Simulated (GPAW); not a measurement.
# ZnSe (Stilleite): what the settings do to the optical spectrum

Aim: to see which settings the spectrum of ZnSe (Stilleite) depends on, and what each costs.

Main program and level: GPAW 26.7.0; DFT, PBE, plane-wave PAW (GPAW data sets), scalar-relativistic, RPA, optical limit.

## (1) The structure

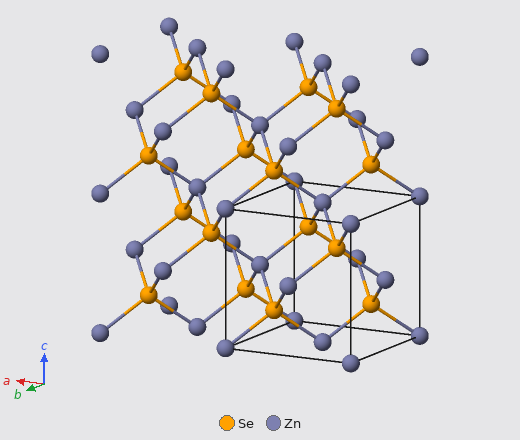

Start, viewed from a free direction; selenium orange, zinc blue. 2×1×2 cells are drawn. This picture shows the conventional cell, with its axes. Bonds to atoms that aren't drawn are left out. Some periodic images of atoms are drawn too.

Coordinates:

```cif
data_structure
_symmetry_space_group_name_H-M 'P 1'
_symmetry_Int_Tables_number 1
_cell_length_a 4.0076
_cell_length_b 4.0076
_cell_length_c 4.0076
_cell_angle_alpha 60.000
_cell_angle_beta 60.000
_cell_angle_gamma 60.000
_cell_volume 45.51
loop_
_atom_site_label
_atom_site_type_symbol
_atom_site_fract_x
_atom_site_fract_y
_atom_site_fract_z
_atom_site_occupancy
Se1 Se 0.75000 0.75000 0.75000 1
Zn2 Zn 0.00000 0.00000 0.00000 1
```

## (2) Bands for the response

At the fixed density, many empty bands are solved on the mesh of the response, since the spectrum sums over them.

This step: DFT, PBE, plane-wave PAW (GPAW data sets), scalar-relativistic, bands at fixed density (GPAW 26.7.0).

The input, nscf.py:

```python
from ase.dft.bandgap import bandgap
from gpaw import GPAW, FermiDirac

calc = GPAW('gs.gpw').fixed_density(kpts={'size': (13, 13, 13), 'gamma': True}, nbands=42, convergence={'bands': 36},
                                    occupations=FermiDirac(0.001), txt='nscf.txt')
print('gap (eV)', bandgap(calc, output=None)[0])
print('direct gap (eV)', bandgap(calc, direct=True, output=None)[0])
print('top band over the Fermi level (eV)', min(calc.get_eigenvalues(kpt=k)[35] for k in range(len(calc.get_ibz_k_points()))) - calc.get_fermi_level())
calc.write('full.gpw', mode='all')
```

Launch:

```sh
$ OMP_NUM_THREADS=1 python nscf.py
```

Numbers of over 12 decimals in the logs are rounded to 6 here.

The log of the run:

```text
Diagonalizing LCAO Hamiltonian
Converting LCAO to pw mode
convergence criteria:
- Maximum integral of absolute [eigenst]ate change: 4e-08 eV^2 / valence electron
maximum number of iterations: 150

SCF iterations
|iter     |      energy | eigst |  dens |
|iter:   1||             | +3.79 |       |
|iter:   2||             | +2.69 |       |
|iter:   3||             | +2.02 |       |
[...]
|iter:  25||             | -6.91 |       |
|iter:  26||             | -7.19 |       |
|iter:  27||             | -7.47c|       |
SCF steps: 27
  __  _  _
 | _ |_)|_||  |
 |__||  | ||/\| - 26.7.0

Versions:
  Python: 3.12.14
  ASE:    3.29.0
  Numpy:  2.5.5
  Scipy:  1.18.1
  Libxc:  7.0.0

Input parameters:
  mode=PW(ecut=550.0),
  convergence={'bands': 36},
  gpts=array([24, 24, 24]),
  kpts=MonkhorstPack(size=(13, 13, 13), gamma=True),
  maxiter=150,
  nbands=42,
  occupations=Occupations(name='fermi-dirac', width=0.001, fixmagmom=False),
  parallel={},
  xc=XC(name='PBE')

--- standard output ---
gap (eV) 1.297815
direct gap (eV) 1.297815
top band over the Fermi level (eV) 33.928757
```

Run time: 3.9 min. Hardware: 1 thread of Arm Neoverse V1, shared host; peak memory 0.25 GiB.

Read-outs, printed or worked out from the files:

```
gap on the k-mesh      : 1.298 eV
direct gap on the mesh : 1.298 eV
```

## (3) Dielectric function, RPA

Local fields let the induced charge screen the field inside the cell, which as a rule lowers ε, most along directions where the density is uneven.

This step: DFT, PBE, plane-wave PAW (GPAW data sets), scalar-relativistic, RPA, optical limit (GPAW 26.7.0).

The input, df.py:

```python
from gpaw.response.df import DielectricFunction

df = DielectricFunction('full.gpw', frequencies={'type': 'nonlinear', 'domega0': 0.03, 'omega2': 8},
                        ecut=70,
                        eta=0.12,
                        nbands=36,
                        txt='df.txt')
for direction in ['x']:
    df.get_dielectric_function(xc='RPA', direction=direction, filename=f'df_{direction}.csv')
```

Launch:

```sh
$ OMP_NUM_THREADS=1 python df.py
```

The log of the run:

```text
Using integrator: PointIntegrator
NonLinearFrequencyDescriptor(from 0.000 to 53.489 eV, 474 points)
Nonperiodic BCs:  [False False False]
Using integrator: PointIntegrator
NonLinearFrequencyDescriptor(from 0.000 to 53.489 eV, 474 points)
Nonperiodic BCs:  [False False False]

Calculating chi0 body with:
    Ground state adapter containing:
    Number of spins: 1
    Number of kpoints: 2197
    Number of irreducible kpoints: 84
    Number of completely occupied states: 9
    Number of partially occupied states: 9

    Linear response parametrization:
    q_c: [0.0, 0.0, 0.0]
[...]
Calculating chi0 optical extensions with:
    Ground state adapter containing:
    Number of spins: 1
    Number of kpoints: 2197
    Number of irreducible kpoints: 84
    Number of completely occupied states: 9
    Number of partially occupied states: 9

    Linear response parametrization:
    Number of frequency points: 474
    Planewave cutoff: 70.0
    Number of bands: 36
    Number of planewaves: 59
    Broadening (eta): 0.12
Integrating chi0 head and wings.

Symmetries of q_c:
    Direct symmetries (Uq -> q): 24
    Indirect symmetries (TUq -> q): 24
In total 48 allowed symmetries.

84 groups of equivalent kpoints. 96.176604% reduction.

Integral kind: spectral function wings
```

The job ended after 17 s (1 thread; peak memory 0.3 GiB).

Read-outs, printed or worked out from the files:

* electronic dielectric constant ε∞, mean over x, y and z (by symmetry where fewer were run): 6.822

The Im ε, E ∥ x has structure finer than the step of the table below, so its rows give means over 0.5 eV, whole bins alone (the curve runs from 0 to 14.0 eV). Peaks (eV: height): 3.89: 7.13, 5.37: 13.6, 5.82: 12.0, 7.10: 6.78.

Sum at mesh points, not converged in k; values under the direct gap are tails of Lorentzian lines. Im ε, E ∥ x against photon energy; means over each step:

```
photon energy (eV)  Im ε, E ∥ x
               0.5       0.0580
               1.0        0.302
               1.5        0.700
               2.0         1.55
               2.5         1.82
               3.0         3.17
               3.5         5.40
               4.0         6.45
               4.5         5.68
               5.0         6.66
               5.5         11.4
               6.0         8.65
               6.5         4.68
               7.0         6.29
               7.5         5.41
               8.0         4.59
               8.5         3.51
               9.0         3.10
               9.5         2.21
              10.0         2.07
              10.5         2.00
              11.0         1.67
              11.5         1.36
              12.0         1.37
              12.5         1.16
              13.0        0.988
              13.5        0.834
```

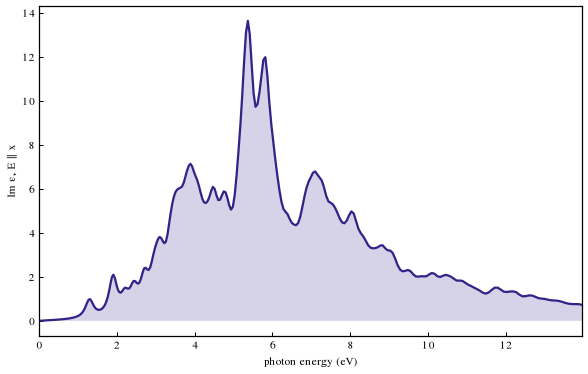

Im ε, E ∥ x against photon energy.

## (4) ALDA kernel with scissors of 2 eV

ALDA on top of RPA lets exchange and correlation respond too.

This step: DFT, PBE, plane-wave PAW (GPAW data sets), scalar-relativistic, linear-response TDDFT with the ALDA kernel, optical limit (GPAW 26.7.0).

df.py: that of step 3 with these lines changed.

```diff
@@ -6,4 +6,5 @@
                         nbands=36,
+                        eshift=2,
                         txt='df.txt')
 for direction in ['x']:
-    df.get_dielectric_function(xc='RPA', direction=direction, filename=f'df_{direction}.csv')
+    df.get_dielectric_function(xc='ALDA', direction=direction, filename=f'df_{direction}.csv')
```

Launch:

```sh
$ OMP_NUM_THREADS=1 python df.py
```

The log of the run:

```text
Using integrator: PointIntegrator
NonLinearFrequencyDescriptor(from 0.000 to 53.489 eV, 474 points)
Nonperiodic BCs:  [False False False]
Using integrator: PointIntegrator
NonLinearFrequencyDescriptor(from 0.000 to 53.489 eV, 474 points)
Nonperiodic BCs:  [False False False]

Calculating chi0 body with:
    Ground state adapter containing:
    Number of spins: 1
    Number of kpoints: 2197
    Number of irreducible kpoints: 84
    Number of completely occupied states: 9
    Number of partially occupied states: 9

    Linear response parametrization:
    q_c: [0.0, 0.0, 0.0]
[...]
Calculating chi0 optical extensions with:
    Ground state adapter containing:
    Number of spins: 1
    Number of kpoints: 2197
    Number of irreducible kpoints: 84
    Number of completely occupied states: 9
    Number of partially occupied states: 9

    Linear response parametrization:
    Number of frequency points: 474
    Planewave cutoff: 70.0
    Number of bands: 36
    Number of planewaves: 59
    Broadening (eta): 0.12
Integrating chi0 head and wings.

Symmetries of q_c:
    Direct symmetries (Uq -> q): 24
    Indirect symmetries (TUq -> q): 24
In total 48 allowed symmetries.

84 groups of equivalent kpoints. 96.176604% reduction.

Integral kind: spectral function wings
```

The job ended after 19 s (1 thread; peak memory 0.68 GiB).

Read-outs, printed or worked out from the files:

| Item | Value |
| --- | --- |
| electronic dielectric constant ε∞, mean over x, y and z (by symmetry where fewer were run) | 5.370 |
| main peak of Im epsilon, first axis | 7.348 eV |

The Im ε has structure finer than the step of the table below, so its rows give means over 1 eV, whole bins alone (the curve runs from 0 to 14.0 eV). Peaks (eV: height): base run 3.9: 7.13, 5.4: 13.6, 5.8: 12.0, 7.1: 6.78; ALDA kernel with scissors of 2 eV 5.9: 7.88, 7.3: 14.7, 7.8: 12.3, 9.1: 7.06.

The runs together. Table of Im ε by photon energy; means over each step:

```
photon energy (eV)  base run  ALDA kernel with scissors of 2 eV
                 1     0.364                             0.0254
                 2      1.34                             0.0669
                 3      3.27                              0.417
                 4      6.16                               1.45
                 5      7.86                               3.66
                 6      8.14                               6.83
                 7      5.72                               8.81
                 8      4.47                               8.27
                 9      2.96                               5.97
                10      2.08                               4.59
                11      1.65                               2.99
                12      1.32                               2.15
                13     0.999                               1.64
```

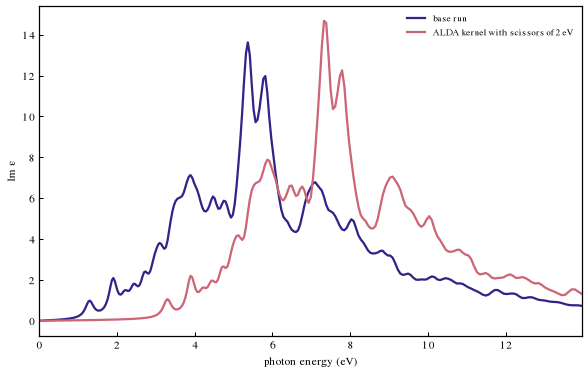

Im ε against photon energy.

ε∞ goes from 6.82 to 5.37, at about the same cost with the bands' step included (this step alone took 19 s, against 17 s). Kernel and scissors change together here, so their effects are mixed.

## (5) What came out

```json
{
 "electronic dielectric constant ε∞, mean over x, y and z (by symmetry where fewer were run) (RPA)": "6.82"
}
```

ε∞ moves in “ALDA kernel with scissors of 2 eV” (-21 %). On the mesh the gap is 1.30 eV and the least direct gap 1.30 eV. In the base spectrum excitons and phonon-assisted transitions are missing; PBE gaps are as a rule too small, which pulls the onset down and ε∞ up. In this version of GPAW the matrix elements of the optical limit are incomplete, which can lower ε − 1 by up to a tenth where first-row anions or d states rule, and shift it by more in d metals. In the base run the sum runs over mesh points 0.15 Å⁻¹ apart with no interpolation, so peaks are partly noise of the mesh; over so small a direct gap single mesh points weigh heavily, so ε∞, n and their changes from run to run can be far off.

[Machine, clock and banner lines and Python warnings are left out of the logs.]

[Logs are printed without paths, hosts, clocks, repeated set-up lines and the standing remarks that a program may print on its own settings, such as how far it seeks lower states.]

[Hosts, paths, dates, database ids (printed as entryN), source tags and the programs' standing remarks are cut or masked in the printed files.]
